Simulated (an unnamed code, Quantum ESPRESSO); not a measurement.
## RbCdF3 (Pm-3m): modes at Γ and the response to a field

Which modes does RbCdF3 (Pm-3m) have at the zone centre?

Main program and level: Quantum ESPRESSO 7.5; DFT LDA, scalar-relativistic, plane waves, GBRV ultrasoft pseudopotentials.

### Step 1. The structure

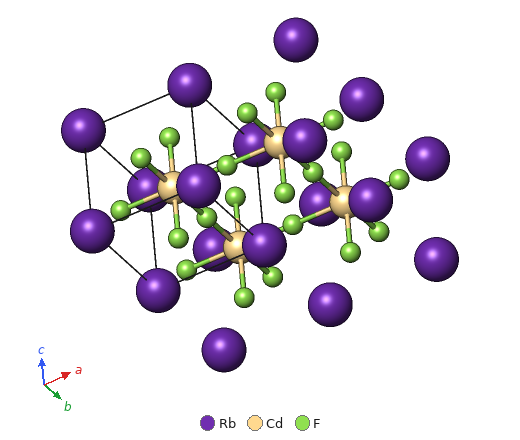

The starting structure, seen from a free direction (rubidium purple, cadmium orange, fluorine green). 2×2×1 cells are drawn. Some periodic images of atoms are drawn too.

As a file:

```cif
data_structure
_symmetry_space_group_name_H-M 'P 1'
_symmetry_Int_Tables_number 1
_cell_length_a 4.4250
_cell_length_b 4.4250
_cell_length_c 4.4250
_cell_angle_alpha 90.000
_cell_angle_beta 90.000
_cell_angle_gamma 90.000
_cell_volume 86.64
loop_
_atom_site_label
_atom_site_type_symbol
_atom_site_fract_x
_atom_site_fract_y
_atom_site_fract_z
_atom_site_occupancy
Rb1 Rb 0.00000 0.00000 0.00000 1
Cd2 Cd 0.50000 0.50000 0.50000 1
F3 F 0.00000 0.50000 0.50000 1
F4 F 0.50000 0.00000 0.50000 1
F5 F 0.50000 0.50000 0.00000 1
```

### Step 2. A first look

A cheap run with smearing and empty bands tells whether the crystal has a gap, which decides between fixed occupations and smearing later on.

The input, probe.in:

```
 &control
    calculation='scf',
    prefix='x',
    outdir='./tmp',
    pseudo_dir='./pseudo',
    tprnfor=.true.,
    tstress=.true.,
    verbosity='high',
 /
 &system
    ibrav=0,
    nat=5,
    ntyp=3,
    ecutwfc=45.0,
    ecutrho=270.0,
    occupations='smearing',
    smearing='gaussian',
    degauss=0.01,
 /
 &electrons
    conv_thr=1.0d-07,
    mixing_beta=0.7,
    electron_maxstep=100,
 /
ATOMIC_SPECIES
 Rb     85.4678  Rb.upf
 Cd    112.4140  Cd.upf
 F      18.9984  F.upf
CELL_PARAMETERS angstrom
     4.424980730    0.000000000    0.000000000
     0.000000000    4.424980730    0.000000000
     0.000000000    0.000000000    4.424980730
ATOMIC_POSITIONS crystal
 Rb     0.000000000   0.000000000   0.000000000
 Cd     0.500000000   0.500000000   0.500000000
 F      0.000000000   0.500000000   0.500000000
 F      0.500000000   0.000000000   0.500000000
 F      0.500000000   0.500000000   0.000000000
K_POINTS automatic
 4 4 4 0 0 0
```

The run is started by

```bash
$ OMP_NUM_THREADS=1 mpirun -n 4 pw.x -nk 4 -in probe.in > probe.out
```

Output:

```text
[banners, grids, parts of the stress and lines that vanish by symmetry left out]
Program PWSCF v.7.5
     Message from routine setup:
     using ibrav=0 with symmetry is DISCOURAGED, use correct ibrav instead
[...]
kinetic-energy cutoff     =      45.0000  Ry
     charge density cutoff     =     270.0000  Ry
     scf convergence threshold =      1.0E-07
[...]
Exchange-correlation=  SLA  PZ   NOGX NOGC
                           (   1   1   0   0   0   0   0)
[...]
48 Sym. Ops., with inversion, found
[...]
(     0          1          0      )
                  (     0          0          1      )
[...]
(  0.0000000  1.0000000  0.0000000 )
                  (  0.0000000  0.0000000  1.0000000 )
[...]
(     0         -1          0      )
                  (     0          0          1      )
[...]
( -1.0000000  0.0000000  0.0000000 )
                  (  0.0000000  1.0000000  0.0000000 )
[...]
number of k points=    10  Gaussian smearing, width (Ry)=  0.0100
[...]
End of self-consistent calculation
[...]
the Fermi energy is     5.4753 ev
!    total energy              =    -313.86283176 Ry
[...]
convergence has been achieved in   7 iterations
[...]
atom    1 type  1   force =     0.00000000    0.00000000    0.00000000
     atom    2 type  2   force =     0.00000000    0.00000000    0.00000000
     atom    3 type  3   force =     0.00000000    0.00000000    0.00000000
     atom    4 type  3   force =     0.00000000    0.00000000    0.00000000
     atom    5 type  3   force =     0.00000000    0.00000000    0.00000000
[...]
Total force =     0.000000     Total SCF correction =     0.000000
[...]
total   stress  (Ry/bohr**3)                   (kbar)     P=      -39.08
[...]
XML data file, charge density, pseudopotentials, collected wavefunctions

   JOB DONE.
```

Wall time 6.5 s (4 MPI ranks of Intel Xeon Platinum 8488C (Sapphire Rapids), shared host); 25 s of CPU time.

Numbers from this step:

| Property | Result |
| --- | --- |
| volume per atom | 17.33 Å³ |
| pressure | -3.908 GPa |
| gap on the k-mesh | 2.812 eV |

A gap of 2.8 eV opens on this mesh, so the crystal is taken as an insulator; the start stands at -3.9 GPa.

### Step 3. Relaxation

Frequencies change by per cents with a per cent of volume, so the structure is first brought to rest at this level of theory.

relax.in, as its differences from probe.in of step 2:

```diff
@@ -1,3 +1,3 @@
  &control
-    calculation='scf',
+    calculation='vc-relax',
     prefix='x',
@@ -7,3 +7,5 @@
     tstress=.true.,
-    verbosity='high',
+    forc_conv_thr=2.0d-05,
+    etot_conv_thr=1.0d-07,
+    nstep=40,
  /
@@ -15,10 +17,14 @@
     ecutrho=270.0,
-    occupations='smearing',
-    smearing='gaussian',
-    degauss=0.01,
+    occupations='fixed',
+    nbnd=23,
  /
  &electrons
-    conv_thr=1.0d-07,
+    conv_thr=1.0d-11,
     mixing_beta=0.7,
     electron_maxstep=100,
+ /
+ &ions
+ /
+ &cell
+    press_conv_thr=0.1,
  /
```

The run is started by

```bash
$ OMP_NUM_THREADS=1 mpirun -n 4 pw.x -nk 4 -in relax.in > relax.out
```

Output:

```text
[banners, grids, parts of the stress and lines that vanish by symmetry left out]
[banner, memory and clock lines left out]
Program PWSCF v.7.5

[...]
kinetic-energy cutoff     =      45.0000  Ry
     charge density cutoff     =     270.0000  Ry
     scf convergence threshold =      1.0E-11
[...]
energy convergence thresh.=      1.0E-07
     force convergence thresh. =      2.0E-05
     press convergence thresh. =      1.0E-01
     Exchange-correlation=  SLA  PZ   NOGX NOGC
                           (   1   1   0   0   0   0   0)
[...]
48 Sym. Ops., with inversion, found
[...]
number of k points=    10
[...]
End of self-consistent calculation
[...]
highest occupied, lowest unoccupied level (ev):     3.2940    6.1062
!    total energy              =    -313.86283177 Ry
[...]
convergence has been achieved in   9 iterations
[...]
atom    1 type  1   force =     0.00000000    0.00000000    0.00000000
     atom    2 type  2   force =     0.00000000    0.00000000    0.00000000
     atom    3 type  3   force =     0.00000000    0.00000000    0.00000000
     atom    4 type  3   force =     0.00000000    0.00000000    0.00000000
     atom    5 type  3   force =     0.00000000    0.00000000    0.00000000
     Total force =     0.000000     Total SCF correction =     0.000000
[...]
total   stress  (Ry/bohr**3)                   (kbar)     P=      -38.81
[...]
number of bfgs steps    =   0
[...]
CELL_PARAMETERS (angstrom)
[...]
ATOMIC_POSITIONS (crystal)
Rb               0.0000000000        0.0000000000        0.0000000000
Cd               0.5000000000        0.5000000000        0.5000000000
F                0.0000000000        0.5000000000        0.5000000000
F                0.5000000000        0.0000000000        0.5000000000
[...]
New effective cutoffs (rho, wfc):  273.47   45.59
[...]
End of self-consistent calculation
[...]
highest occupied, lowest unoccupied level (ev):     3.5848    6.4135
!    total energy              =    -313.86540946 Ry
[...]
convergence has been achieved in   7 iterations
[...]
atom    1 type  1   force =     0.00000000    0.00000000    0.00000000
     atom    2 type  2   force =     0.00000000    0.00000000    0.00000000
     atom    3 type  3   force =     0.00000000    0.00000000    0.00000000
     atom    4 type  3   force =     0.00000000    0.00000000    0.00000000
     atom    5 type  3   force =     0.00000000    0.00000000    0.00000000
     Total force =     0.000000     Total SCF correction =     0.000000
[...]
total   stress  (Ry/bohr**3)                   (kbar)     P=      -27.36
[...]
number of bfgs steps    =   1
[...]
CELL_PARAMETERS (angstrom)
[...]
ATOMIC_POSITIONS (crystal)
[...]
New effective cutoffs (rho, wfc):  279.00   46.51
[...]
End of self-consistent calculation
[...]
highest occupied, lowest unoccupied level (ev):     4.0413    6.8921
!    total energy              =    -313.86744338 Ry
[...]
convergence has been achieved in  10 iterations
[...]
atom    1 type  1   force =     0.00000000    0.00000000    0.00000000
     atom    2 type  2   force =     0.00000000    0.00000000    0.00000000
     atom    3 type  3   force =     0.00000000    0.00000000    0.00000000
     atom    4 type  3   force =     0.00000000    0.00000000    0.00000000
[...]
Total force =     0.000000     Total SCF correction =     0.000000
[...]
total   stress  (Ry/bohr**3)                   (kbar)     P=       -7.78
[...]
number of bfgs steps    =   2
[...]
CELL_PARAMETERS (angstrom)
[...]
ATOMIC_POSITIONS (crystal)
[...]
New effective cutoffs (rho, wfc):  281.19   46.88
[...]
End of self-consistent calculation
[...]
highest occupied, lowest unoccupied level (ev):     4.2245    7.0830
!    total energy              =    -313.86758879 Ry
[...]
convergence has been achieved in   9 iterations
[...]
Total force =     0.000000     Total SCF correction =     0.000000
[...]
total   stress  (Ry/bohr**3)                   (kbar)     P=        0.65
[...]
number of bfgs steps    =   3
[...]
CELL_PARAMETERS (angstrom)
[...]
ATOMIC_POSITIONS (crystal)
[...]
New effective cutoffs (rho, wfc):  281.02   46.85
[...]
End of self-consistent calculation
[...]
highest occupied, lowest unoccupied level (ev):     4.2103    7.0683
!    total energy              =    -313.86758986 Ry
[...]
convergence has been achieved in   7 iterations
[...]
Total force =     0.000000     Total SCF correction =     0.000000
[...]
total   stress  (Ry/bohr**3)                   (kbar)     P=       -0.01
[...]
number of bfgs steps    =   4
[...]
small trust_radius: resetting bfgs history
[...]
CELL_PARAMETERS (angstrom)
[...]
ATOMIC_POSITIONS (crystal)
[...]
New effective cutoffs (rho, wfc):  281.02   46.85
[...]
End of self-consistent calculation
[...]
highest occupied, lowest unoccupied level (ev):     4.2104    7.0684
!    total energy              =    -313.86758986 Ry
[...]
convergence has been achieved in   4 iterations
[...]
atom    3 type  3   force =     0.00000000    0.00000000    0.00000000
     atom    4 type  3   force =     0.00000000    0.00000000    0.00000000
     atom    5 type  3   force =     0.00000000    0.00000000    0.00000000
     Total force =     0.000000     Total SCF correction =     0.000000
[...]
total   stress  (Ry/bohr**3)                   (kbar)     P=       -0.01
[...]
bfgs converged in   6 scf cycles and   5 bfgs steps
[...]
End of BFGS Geometry Optimization
     Final enthalpy           =    -313.8675898588 Ry
     File ./tmp/x.bfgs deleted, as requested
[...]
CELL_PARAMETERS (angstrom)
[...]
ATOMIC_POSITIONS (crystal)
[...]
F                0.5000000000        0.0000000000        0.5000000000
F                0.5000000000        0.5000000000        0.0000000000
[...]
Final scf calculation at the relaxed structure.
[...]
kinetic-energy cutoff     =      45.0000  Ry
     charge density cutoff     =     270.0000  Ry
     scf convergence threshold =      1.0E-13
[...]
press convergence thresh. =      1.0E-01
     Exchange-correlation=  SLA  PZ   NOGX NOGC
                           (   1   1   0   0   0   0   0)
[...]
48 Sym. Ops., with inversion, found
[...]
number of k points=    10
[...]
End of self-consistent calculation
[...]
highest occupied, lowest unoccupied level (ev):     4.2105    7.0684
!    total energy              =    -313.86748567 Ry
[...]
convergence has been achieved in  12 iterations
[...]
atom    1 type  1   force =     0.00000000    0.00000000    0.00000000
     atom    2 type  2   force =     0.00000000    0.00000000    0.00000000
     atom    3 type  3   force =     0.00000000    0.00000000    0.00000000
     atom    4 type  3   force =     0.00000000    0.00000000    0.00000000
     atom    5 type  3   force =     0.00000000    0.00000000    0.00000000
     Total force =     0.000000     Total SCF correction =     0.000000
[...]
total   stress  (Ry/bohr**3)                   (kbar)     P=        0.56
[...]
XML data file, charge density, pseudopotentials, collected wavefunctions
```

Run time: 30 s. Hardware: 4 MPI ranks; 2 min of CPU time.

The steps of the relaxation:

| step | energy less that of the first step (eV) | largest force (eV/Å) | pressure (GPa) | volume (Å³) |
| --- | --- | --- | --- | --- |
| 1 | 0.0000 | 0.0000 | -3.88 | 86.64 |
| 2 | -0.0351 | 0.0000 | -2.74 | 84.94 |
| 3 | -0.0627 | 0.0000 | -0.78 | 82.43 |
| 4 | -0.0647 | 0.0000 | 0.07 | 81.47 |
| 5 | -0.0647 | 0.0000 | 0.00 | 81.54 |
| 6 | -0.0647 | 0.0000 | 0.00 | 81.54 |
| 7 | -0.0633 | 0.0000 | 0.06 | 81.54 |

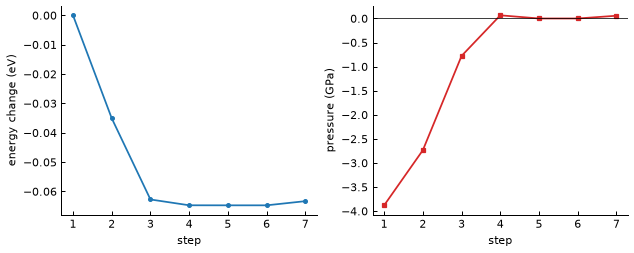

Energy and pressure along the relaxation.

| conventional cell, symmetrised | before | after | change |
| --- | --- | --- | --- |
| a (Å) | 4.425 | 4.336 | -2.0 % |
| b (Å) | 4.425 | 4.336 | -2.0 % |
| c (Å) | 4.425 | 4.336 | -2.0 % |
| volume (Å³/atom) | 17.33 | 16.31 | -5.9 % |

The last row of the table of steps is pw.x's closing run on a basis chosen anew for the final cell, so its energy can jump.

Read from the output:

```
volume per atom   : 16.31 Å³
pressure          : 0.05600 GPa
gap on the k-mesh : 2.858 eV
```

The volume changes by -5.9 % from the cell with which this run began.

### Step 4. Self-consistent run for the response

The response is built on this ground state, so it is converged far tighter than an energy would need. With a gap, occupations are fixed, which also allows the response to an electric field.

The input, scf.in:

```
 &control
    calculation='scf',
    prefix='x',
    outdir='./tmp',
    pseudo_dir='./pseudo',
    tprnfor=.true.,
    tstress=.true.,
 /
 &system
    ibrav=0,
    nat=5,
    ntyp=3,
    ecutwfc=45.0,
    ecutrho=270.0,
    occupations='fixed',
    nbnd=23,
 /
 &electrons
    conv_thr=1.0d-12,
    mixing_beta=0.7,
    electron_maxstep=100,
 /
ATOMIC_SPECIES
 Rb     85.4678  Rb.upf
 Cd    112.4140  Cd.upf
 F      18.9984  F.upf
CELL_PARAMETERS angstrom
     4.336381570    0.000000000    0.000000000
     0.000000000    4.336381570    0.000000000
     0.000000000    0.000000000    4.336381570
ATOMIC_POSITIONS crystal
 Rb     0.000000000   0.000000000   0.000000000
 Cd     0.500000000   0.500000000   0.500000000
 F      0.000000000   0.500000000   0.500000000
 F      0.500000000   0.000000000   0.500000000
 F      0.500000000   0.500000000   0.000000000
K_POINTS automatic
 4 4 4 0 0 0
```

The run is started by

```bash
$ OMP_NUM_THREADS=1 mpirun -n 4 pw.x -nk 4 -in scf.in > scf.out
```

Output:

```text
[banners, grids, parts of the stress and lines that vanish by symmetry left out]
[banner, memory and clock lines left out]
Program PWSCF v.7.5

[...]
kinetic-energy cutoff     =      45.0000  Ry
     charge density cutoff     =     270.0000  Ry
     scf convergence threshold =      1.0E-12
[...]
Exchange-correlation=  SLA  PZ   NOGX NOGC
                           (   1   1   0   0   0   0   0)
[...]
48 Sym. Ops., with inversion, found
[...]
number of k points=    10
[...]
End of self-consistent calculation
[...]
highest occupied, lowest unoccupied level (ev):     4.2105    7.0684
!    total energy              =    -313.86748567 Ry
[...]
convergence has been achieved in  10 iterations
[...]
atom    1 type  1   force =     0.00000000    0.00000000    0.00000000
     atom    2 type  2   force =     0.00000000    0.00000000    0.00000000
     atom    3 type  3   force =     0.00000000    0.00000000    0.00000000
     atom    4 type  3   force =     0.00000000    0.00000000    0.00000000
     atom    5 type  3   force =     0.00000000    0.00000000    0.00000000
     Total force =     0.000000     Total SCF correction =     0.000000
[...]
total   stress  (Ry/bohr**3)                   (kbar)     P=        0.56
[...]
XML data file, charge density, pseudopotentials, collected wavefunctions
```

Run time: 7 s. Hardware: 4 MPI ranks; 27 s of CPU time.

The cell stands at 0.056 GPa, close enough for phonons.

(Part 1 of 3 ends here.)

[Host names and launcher messages were left out of these logs when they were recorded.]

[Logs are printed without paths, hosts, clocks, repeated set-up lines and the standing remarks that a program may print on its own settings, such as how far it seeks lower states.]

[Hosts, paths, dates, database ids (printed as entryN), source tags and the programs' standing remarks are cut or masked in the printed files.]
